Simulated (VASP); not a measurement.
# Which native defect does PbO2 form most easily?, part 3 of 5

Wanted: a map of the native defects of PbO2, all in one supercell and at one level. The start is a computed cell from the Materials Project.

VASP 6.6.1, plane waves and PAW; the level of theory is named at each step.

So far. Step 3 (Relax the host again, on a new basis): The start already met the threshold, so nothing moved. Step 4 (The supercell without the defect): The host is treated as a metal, as its relaxation found a gap under 0.3 eV or none, and only the neutral defect is run.

### 5. Relaxing the atoms

This step: PBE, spin-polarised, with small moments to start from; plane waves and PAW (O) (VASP 6.6.1).

System of this step: O2. The cell holds 2 atoms: 2 O. Cell: a = 11.000 Å, b = 11.500 Å, c = 14.000 Å, α = 90.0°, β = 90.0°, γ = 90.0°. Vacuum lies along a, b and c.

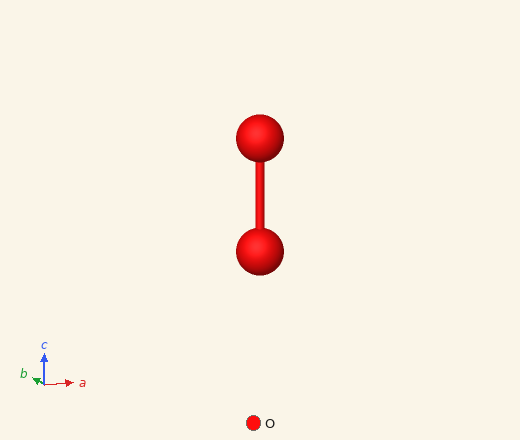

The cell of this step (oxygen red).

The reference for O is the O2 molecule, relaxed in a box at the cutoff of the large cell.

Input file INCAR:

```
SYSTEM = O
PREC = Normal
ENCUT = 400
EDIFF = 1E-05
NELM = 120
ISMEAR = 0
SIGMA = 0.01
LREAL = Auto
ALGO = Fast
GGA = PE
NBANDS = 15
ISPIN = 2
MAGMOM = 1 1
LORBIT = 11
LWAVE = .FALSE.
LCHARG = .FALSE.
NCORE = 8
LASPH = .TRUE.
IBRION = 2
NSW = 20
ISIF = 2
EDIFFG = -0.03
POTIM = 0.4
MAXMIX = 40
ISYM = 0
```

Input file POSCAR:

```
O
1.0
   11.0000000000      0.0000000000      0.0000000000
    0.0000000000     11.5000000000      0.0000000000
    0.0000000000      0.0000000000     14.0000000000
O
2
Direct
    0.5000000000      0.5000000000      0.4567857100
    0.5000000000      0.5000000000      0.5432142900
```

Input file KPOINTS:

```
Automatic mesh
0
Gamma
1 1 1
0 0 0
```

The projector-augmented-wave data sets are O (PBE family, release 64).

Command:

```sh
$ mpirun -np 8 vasp_gam
```

The log of the run:

```text
[banner, memory and clock lines left out]
running    8 mpi-ranks, on    1 nodes
 distrk:  each k-point on    8 cores,    1 groups
 distr:  one band on    8 cores,    1 groups

 POSCAR found type information on POSCAR O
 POSCAR found :  1 types and       2 ions
 [... a notice as in an earlier step ...]

|                                                                             |
|               ----> ADVICE to this user running VASP <----                  |
|                                                                             |
|     You have a (more or less) 'small supercell' and for smaller cells       |
|     it is recommended to use the reciprocal-space projection scheme!        |
|     The real-space optimization is not efficient for small cells and it     |
|     is also less accurate ...                                               |
|     Therefore, set LREAL=.FALSE. in the INCAR file.                         |
|                                                                             |

 LDA part: xc-table for (Slater+PW92), standard interpolation
 POSCAR, INCAR and KPOINTS ok, starting setup
 FFT: planning ... GRIDC
 FFT: planning ... GRID_SOFT
 FFT: planning ... GRID
 WAVECAR not read
 entering main loop
       N       E                     dE             d eps       ncg     rms          rms(c)
DAV:   1     0.136709407222E+03    0.13671E+03   -0.23906E+03    76   0.336E+02
DAV:   2     0.446899924704E+02   -0.92019E+02   -0.88184E+02   105   0.698E+01
DAV:   3    -0.665648074036E+01   -0.51346E+02   -0.50805E+02   120   0.679E+01
DAV:   4    -0.972597325477E+01   -0.30695E+01   -0.30639E+01    74   0.203E+01
DAV:   5    -0.979400309918E+01   -0.68030E-01   -0.68022E-01    82   0.308E+00    0.648E+00
RMM:   6    -0.949673540290E+01    0.29727E+00   -0.11060E+00    60   0.702E+00    0.308E+00
RMM:   7    -0.983995024036E+01   -0.34321E+00   -0.21181E-01    60   0.317E+00    0.157E+00
RMM:   8    -0.984741526828E+01   -0.74650E-02   -0.17667E-01    60   0.250E+00    0.410E-01
RMM:   9    -0.986056031515E+01   -0.13145E-01   -0.19864E-02    61   0.859E-01    0.247E-01
RMM:  10    -0.986259956925E+01   -0.20393E-02   -0.52209E-03    60   0.477E-01    0.979E-02
RMM:  11    -0.986282474238E+01   -0.22517E-03   -0.82116E-04    61   0.152E-01    0.379E-02
RMM:  12    -0.986294626957E+01   -0.12153E-03   -0.40102E-04    61   0.107E-01    0.252E-02
RMM:  13    -0.986310446273E+01   -0.15819E-03   -0.78046E-05    60   0.473E-02    0.818E-03
RMM:  14    -0.986314461687E+01   -0.40154E-04   -0.13119E-05    52   0.199E-02    0.398E-03
RMM:  15    -0.986323694154E+01   -0.92325E-04   -0.64296E-06    48   0.122E-02    0.295E-03
RMM:  16    -0.986334318480E+01   -0.10624E-03   -0.54891E-06    48   0.983E-03    0.230E-03
RMM:  17    -0.986339953269E+01   -0.56348E-04   -0.37145E-06    46   0.714E-03    0.170E-03
RMM:  18    -0.986344969882E+01   -0.50166E-04   -0.31499E-06    46   0.623E-03    0.131E-03
RMM:  19    -0.986347884308E+01   -0.29144E-04   -0.18335E-06    42   0.486E-03    0.698E-04
RMM:  20    -0.986349321060E+01   -0.14368E-04   -0.10803E-06    43   0.412E-03    0.593E-04
RMM:  21    -0.986351101779E+01   -0.17807E-04   -0.98249E-07    43   0.397E-03    0.436E-04
RMM:  22    -0.986352075891E+01   -0.97411E-05   -0.61950E-07    41   0.338E-03
   1 F= -.98635208E+01 E0= -.98635208E+01  d E =-.986352E+01  mag=     2.0000
 curvature:   0.00 expect dE= 0.000E+00 dE for cont linesearch  0.000E+00
 trial: gam= 0.00000 g(F)=  0.288E+00 g(S)=  0.000E+00 ort = 0.000E+00 (trialstep = 0.100E+01)
 search vector abs. value=  0.288E+00
 bond charge predicted
       N       E                     dE             d eps       ncg     rms          rms(c)
DAV:   1    -0.940996823618E+01    0.45354E+00   -0.67641E+01    88   0.530E+01    0.312E+00
RMM:   2    -0.938974934480E+01    0.20219E-01   -0.79377E-01    60   0.637E+00    0.112E+00
RMM:   3    -0.945447445379E+01   -0.64725E-01   -0.21808E-01    60   0.296E+00    0.629E-01
RMM:   4    -0.945851774201E+01   -0.40433E-02   -0.31627E-02    60   0.109E+00    0.248E-01
RMM:   5    -0.946509522380E+01   -0.65775E-02   -0.31466E-03    60   0.381E-01    0.782E-02
RMM:   6    -0.946597986679E+01   -0.88464E-03   -0.49382E-04    60   0.141E-01    0.269E-02
RMM:   7    -0.946638496443E+01   -0.40510E-03   -0.23142E-04    61   0.883E-02    0.165E-02
RMM:   8    -0.946676719306E+01   -0.38223E-03   -0.39019E-05    59   0.364E-02    0.871E-03
RMM:   9    -0.946698817008E+01   -0.22098E-03   -0.14991E-05    53   0.206E-02    0.450E-03
RMM:  10    -0.946719742711E+01   -0.20926E-03   -0.23560E-05    55   0.213E-02    0.454E-03
RMM:  11    -0.946728844032E+01   -0.91013E-04   -0.84463E-06    50   0.117E-02    0.194E-03
RMM:  12    -0.946732632547E+01   -0.37885E-04   -0.35657E-06    48   0.819E-03    0.152E-03
RMM:  13    -0.946734135169E+01   -0.15026E-04   -0.12557E-06    44   0.498E-03    0.573E-04
RMM:  14    -0.946734896873E+01   -0.76170E-05   -0.42205E-07    39   0.341E-03
   2 F= -.94673490E+01 E0= -.94673490E+01  d E =0.396172E+00  mag=     2.0000
[...]
3 F= -.98863776E+01 E0= -.98863776E+01  d E =-.228569E-01  mag=     2.0000
 curvature:  -0.12 expect dE=-0.433E-04 dE for cont linesearch -0.433E-04
 ZBRENT: interpolating
 opt :   0.1651  next Energy=    -9.886407 (dE=-0.229E-01)
 bond charge predicted
       N       E                     dE             d eps       ncg     rms          rms(c)
DAV:   1    -0.988640798764E+01   -0.31936E-04   -0.24905E-03    81   0.331E-01    0.185E-02
RMM:   2    -0.988641316533E+01   -0.51777E-05   -0.46540E-05    53   0.445E-02
   4 F= -.98864132E+01 E0= -.98864132E+01  d E =-.228924E-01  mag=     2.0000
 curvature:  -0.08 expect dE=-0.291E-06 dE for cont linesearch -0.291E-06
 trial: gam= 0.00000 g(F)=  0.352E-05 g(S)=  0.000E+00 ort =-0.101E-02 (trialstep = 0.833E+00)
 search vector abs. value=  0.352E-05
 reached required accuracy - stopping structural energy minimisation
```

The job ended after 28 s (8 MPI ranks of Intel Xeon Platinum 8124M at 3.00GHz (Skylake/Cascade Lake), shared host; peak memory 1.5 GiB; 2.9 min of CPU time).

OUTCAR, selected parts (step 5):

```text
   k-points           NKPTS =      1   k-points in BZ     NKDIM =      1   number of bands    NBANDS=     15

   ENCUT  =  400.0 eV  29.40 Ry    5.42 a.u.  17.94 18.75 22.83*2*pi/ulx,y,z

   NELECT =      12.0000    total number of electrons

 E-fermi :  -6.9215

 spin component 1
 k-point     1 :       0.0000    0.0000    0.0000
  band No.  band energies     occupation
    ...
      3     -13.3897      1.00000
      4     -13.2759      1.00000
      5     -13.2743      1.00000
      6      -6.9721      1.00000
      7      -6.9703      1.00000
      8      -0.2952      0.00000
      9       0.3982      0.00000
     10       0.5058      0.00000
     11       0.8351      0.00000
     12       0.9245      0.00000
    ...

 spin component 2
 k-point     1 :       0.0000    0.0000    0.0000
  band No.  band energies     occupation
      1     -31.2678      1.00000
      2     -18.8609      1.00000
      3     -12.4928      1.00000
      4     -11.4156      1.00000
      5     -11.4147      1.00000
      6      -4.6759      0.00000
      7      -4.6750      0.00000
      8      -0.1940      0.00000
      9       0.5318      0.00000
     10       0.5708      0.00000
    ...

  Total       -1.5623855     -1.5257089     -1.1935094      0.0000048     -0.0000033      0.0000251
  in kB       -1.4134493     -1.3802689     -1.0797367      0.0000043     -0.0000030      0.0000227
  external PRESSURE =      -1.2911516 kB  Pullay stress =       0.0000000 kB

 POSITION                                       TOTAL-FORCE (eV/Angst)
 -----------------------------------------------------------------------------------
      5.50000      5.75000      6.38270         0.000019     -0.000005      0.006756
      5.50000      5.75000      7.61730        -0.000019      0.000005     -0.006756
 -----------------------------------------------------------------------------------
    total drift:                                0.000049     -0.000047     -0.000060

  FREE ENERGIE OF THE ION-ELECTRON SYSTEM (eV)
  ---------------------------------------------------
  free  energy   TOTEN  =        -9.8864131653 eV

  energy  without entropy=       -9.8864131653  energy(sigma->0) =       -9.88641317

 magnetization (x)
# of ion       s       p       d       tot
------------------------------------------
    1        0.010   0.805   0.000   0.816
    2        0.010   0.805   0.000   0.816
--------------------------------------------------
tot          0.020   1.611   0.000   1.631

[... 1 part as in an earlier step ...]

[... 7 further parts left out ...]
```

CONTCAR:

```
O
   1.00000000000000
    11.0000000000000000    0.0000000000000000    0.0000000000000000
     0.0000000000000000   11.5000000000000000    0.0000000000000000
     0.0000000000000000    0.0000000000000000   14.0000000000000000
  O
     2
Direct
     0.5000000096317575    0.4999999946788407    0.4559070729022965
     0.4999999903682424    0.5000000053211593    0.5440929270977033
```

Relaxation path:

```tsv
step	energy less that of the first step (eV)	largest force (eV/Å)
1	0.0000	1.9305
2	0.3962	5.8222
3	-0.0229	0.0675
4	-0.0229	0.0068
```

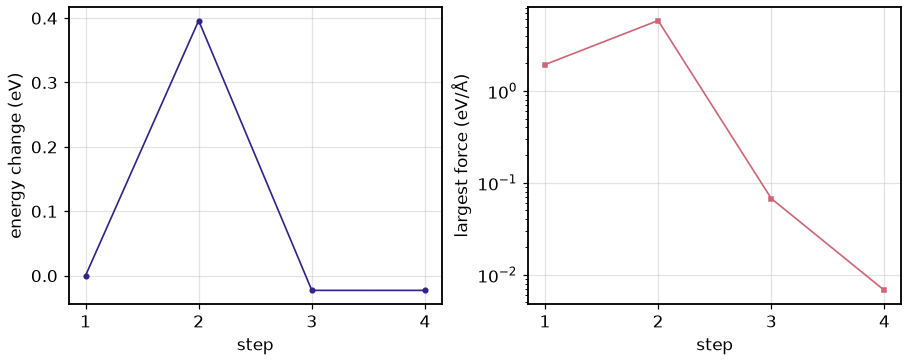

Energy and largest force along the relaxation.

The atoms that moved most (Å):

```tsv
atom	dx	dy	dz	length
O1	0.000	0.000	-0.012	0.012
O2	0.000	0.000	0.012	0.012
```

The relaxed structure:

```xyz
2
Lattice="11.0000 0.0000 0.0000 0.0000 11.5000 0.0000 0.0000 0.0000 14.0000" Properties=species:S:1:pos:R:3
O     5.5000    5.7500    6.3827
O     5.5000    5.7500    7.6173
```

This step gave:

```yaml
electronic_cycles: 47
electrons: 12
free_energy_toten: -9.886 eV
moment_of_the_cell_from_the_last_line_of_the_log: 2 μB
gap_between_the_highest_filled_and_lowest_empty_level: 2.294 eV
```

Spin moment in the PAW sphere by atom:

```tsv
atom	spin moment in the PAW sphere (μB)
O1	0.816
O2	0.816
```

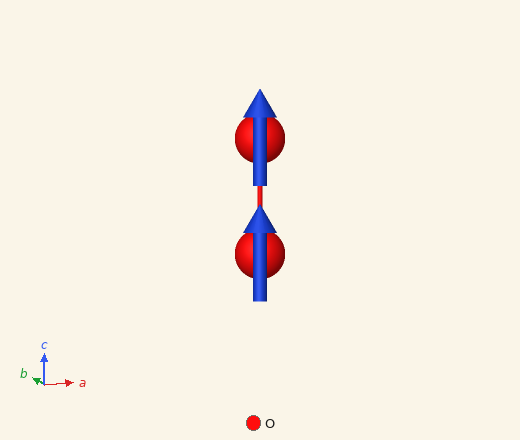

Spin moment in the PAW sphere as arrows, the longest 0.816 μB. Up and down stand for the sign. Arrows give size and sign along the axis of quantisation, drawn up and down the page.

The run ended after 4 ionic steps, 0.023 eV below its first step, once the forces on the free atoms met EDIFFG = -0.03.

Energy at zero smearing: -9.88641 eV.

### 6. Reference Pb

This step: PBE; plane waves and PAW (Pb) (VASP 6.6.1).

System of this step: Pb. The structure is cubic, space group Fm-3m (No. 225). The conventional cell has a = 4.950 Å, b = 4.950 Å, c = 4.950 Å, α = 90.00°, β = 90.00°, γ = 90.00°. Nearest to Pb lie 12 Pb at 3.50 Å.

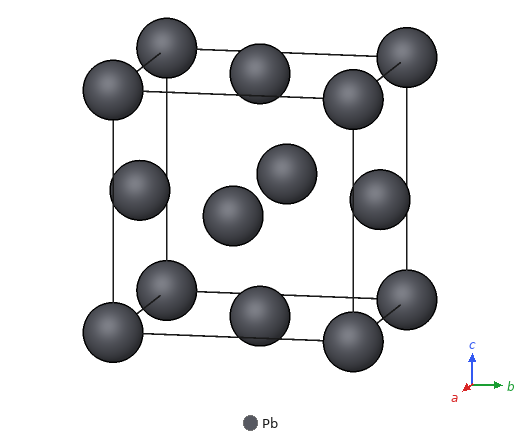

The cell of this step (lead dark grey). Some periodic images of atoms are drawn too.

The reference for Pb is its crystal, relaxed at the cutoff of the large cell.

Input file INCAR:

```
SYSTEM = Pb
PREC = Normal
ENCUT = 400
EDIFF = 1E-05
NELM = 120
ISMEAR = 1
SIGMA = 0.1
LREAL = Auto
ALGO = Fast
GGA = PE
NBANDS = 8
LORBIT = 11
LWAVE = .FALSE.
LCHARG = .FALSE.
KPAR = 8
LASPH = .TRUE.
IBRION = 2
NSW = 25
ISIF = 3
EDIFFG = -0.02
POTIM = 0.4
```

Input file POSCAR:

```
Pb
1.0
    0.0000000000      2.4750000000      2.4750000000
    2.4750000000      0.0000000000      2.4750000000
    2.4750000000      2.4750000000      0.0000000000
Pb
1
Direct
    0.0000000000      0.0000000000      0.0000000000
```

Input file KPOINTS:

```
Automatic mesh
0
Gamma
9 9 9
0 0 0
```

Potentials, in the order of the species: Pb (PBE family, release 64).

Command:

```sh
$ mpirun -np 8 vasp_std
```

The log of the run:

```text
[banner, memory and clock lines left out]
running    8 mpi-ranks, on    1 nodes
 distrk:  each k-point on    1 cores,    8 groups
 distr:  one band on    1 cores,    1 groups

 POSCAR found type information on POSCAR Pb
 POSCAR found :  1 types and       1 ions
 [... a notice as in an earlier step ...]

 [... a notice as in an earlier step ...]

 LDA part: xc-table for (Slater+PW92), standard interpolation
 POSCAR, INCAR and KPOINTS ok, starting setup
 FFT: planning ... GRIDC
 FFT: planning ... GRID_SOFT
 FFT: planning ... GRID
 WAVECAR not read
 entering main loop
       N       E                     dE             d eps       ncg     rms          rms(c)
DAV:   1     0.929531325486E+00    0.92953E+00   -0.12705E+03   560   0.298E+02
DAV:   2    -0.355184201777E+01   -0.44814E+01   -0.42602E+01   792   0.313E+01
DAV:   3    -0.359076768232E+01   -0.38926E-01   -0.38930E-01   704   0.331E+00
DAV:   4    -0.359082139463E+01   -0.53712E-04   -0.53713E-04   848   0.139E-01
DAV:   5    -0.359082145225E+01   -0.57619E-07   -0.58216E-07   760   0.334E-03    0.483E+00
RMM:   6    -0.358429149249E+01    0.65300E-02   -0.12409E-03   560   0.160E-01    0.295E+00
RMM:   7    -0.358050251801E+01    0.37890E-02   -0.55689E-03   600   0.317E-01    0.202E-01
RMM:   8    -0.358054493442E+01   -0.42416E-04   -0.13982E-04   558   0.739E-02    0.180E-01
RMM:   9    -0.358057657602E+01   -0.31642E-04   -0.34276E-05   560   0.368E-02    0.135E-01
RMM:  10    -0.358057480877E+01    0.17673E-05   -0.28170E-06   376   0.949E-03
   1 F= -.35805748E+01 E0= -.35803437E+01  d E =-.358057E+01
 curvature:   0.00 expect dE= 0.000E+00 dE for cont linesearch  0.000E+00
 trial: gam= 0.00000 g(F)=  0.953E-65 g(S)=  0.172E-01 ort = 0.000E+00 (trialstep = 0.100E+01)
 search vector abs. value=  0.172E-01
 bond charge predicted
       N       E                     dE             d eps       ncg     rms          rms(c)
DAV:   1    -0.359602838223E+01   -0.15452E-01   -0.25041E-01   696   0.172E+00    0.594E-01
RMM:   2    -0.359131646607E+01    0.47119E-02   -0.38136E-03   560   0.369E-01    0.319E-01
RMM:   3    -0.358883778954E+01    0.24787E-02   -0.38081E-03   560   0.280E-01    0.209E-01
RMM:   4    -0.358897086015E+01   -0.13307E-03   -0.77267E-04   560   0.138E-01    0.189E-02
RMM:   5    -0.358897575884E+01   -0.48987E-05   -0.52461E-05   536   0.457E-02
   2 F= -.35889758E+01 E0= -.35886590E+01  d E =-.840095E-02
 trial-energy change:   -0.008401  1 .order   -0.008666   -0.017175   -0.000156
 step:   1.0101(harm=  1.0092)  dis= 0.00000  next Energy=    -3.588977 (dE=-0.840E-02)
 reached required accuracy - stopping structural energy minimisation
```

Elapsed: 3.8 s, on 8 MPI ranks; peak memory 0.91 GiB.

OUTCAR, selected parts (step 6):

```text
   k-points           NKPTS =     35   k-points in BZ     NKDIM =     35   number of bands    NBANDS=      8

   ENCUT  =  400.0 eV  29.40 Ry    5.42 a.u.   5.71  5.71  5.71*2*pi/ulx,y,z

   NELECT =       4.0000    total number of electrons

 E-fermi :   4.4607

 k-point     1 :       0.0000    0.0000    0.0000
  band No.  band energies     occupation
      1      -6.8622      2.00000
      2      11.6809      0.00000
      3      11.6809      0.00000
      4      11.6809      0.00000
      5      14.3548      0.00000
      6      15.3101      0.00000
    ...

  Total        0.0035051      0.0035051      0.0035051     -0.0000000     -0.0000000      0.0000000
  in kB        0.1771871      0.1771871      0.1771871     -0.0000000     -0.0000000      0.0000000
  external PRESSURE =       0.1771871 kB  Pullay stress =       0.0000000 kB

 POSITION                                       TOTAL-FORCE (eV/Angst)
 -----------------------------------------------------------------------------------
      2.51179      2.51179     -0.00000         0.000000      0.000000      0.000000
 -----------------------------------------------------------------------------------
    total drift:                               -0.000000     -0.000000     -0.000000

  FREE ENERGIE OF THE ION-ELECTRON SYSTEM (eV)
  ---------------------------------------------------
  free  energy   TOTEN  =        -3.5889757588 eV

  energy  without entropy=       -3.5880253759  energy(sigma->0) =       -3.58865896

[... 1 part as in an earlier step ...]

[... 15 further parts left out ...]
```

CONTCAR:

```
Pb
   1.00000000000000
     0.0000000000000000    2.5117899343646815    2.5117899343646815
     2.5117899343646815   -0.0000000000000000    2.5117899343646815
     2.5117899343646815    2.5117899343646815   -0.0000000000000000
  Pb
     1
Direct
     0.0000000000000000    0.0000000000000000    1.0000000000000000
```

The k-mesh is coarse for a metal. The run keeps the 48 symmetry operations of its start, so it cannot find a distortion of lower symmetry.

Step by step:

```tsv
step	energy less that of the first step (eV)	largest force (eV/Å)	pressure (GPa)	volume (Å³)
1	0.0000	0.0000	2.04	30.32
2	-0.0084	0.0000	0.02	31.69
```

```tsv
conventional cell, symmetrised	before	after	change
a (Å)	4.950	5.024	+1.5 %
b (Å)	4.950	5.024	+1.5 %
c (Å)	4.950	5.024	+1.5 %
volume (Å³/atom)	30.32	31.69	+4.5 %
```

The relaxed structure:

```
Pb
1.0
     0.00000    2.51179    2.51179
     2.51179    0.00000    2.51179
     2.51179    2.51179    0.00000
Pb
1
Direct
  0.00000 0.00000 0.00000
```

This step gave:

| Property | Result |
| --- | --- |
| electronic cycles | 15 |
| electrons | 4 |
| free energy (TOTEN) | -3.589 eV |
| energy at zero smearing | -3.589 eV |
| Fermi energy | 4.461 eV |
| metallic | yes |

The run ended after 2 ionic steps, 0.008 eV below its first step, once forces and stress met EDIFFG = -0.02.

Energy at zero smearing: -3.58866 eV.

(Continued in part 4 of 5.)

[Lines on the potential files, build, host, timing and source positions are cut from VASP's logs without a mark.]

[Logs are printed without paths, hosts, clocks, repeated set-up lines and the standing remarks that a program may print on its own settings, such as how far it seeks lower states.]

[Hosts, paths, dates, database ids (printed as entryN), source tags and the programs' standing remarks are cut or masked in the printed files.]

[Runs that stopped without an error message from VASP are left out.]

[In band tables of VASP the shares of atoms and orbitals are scaled to a sum of 1 inside the atoms' spheres.]
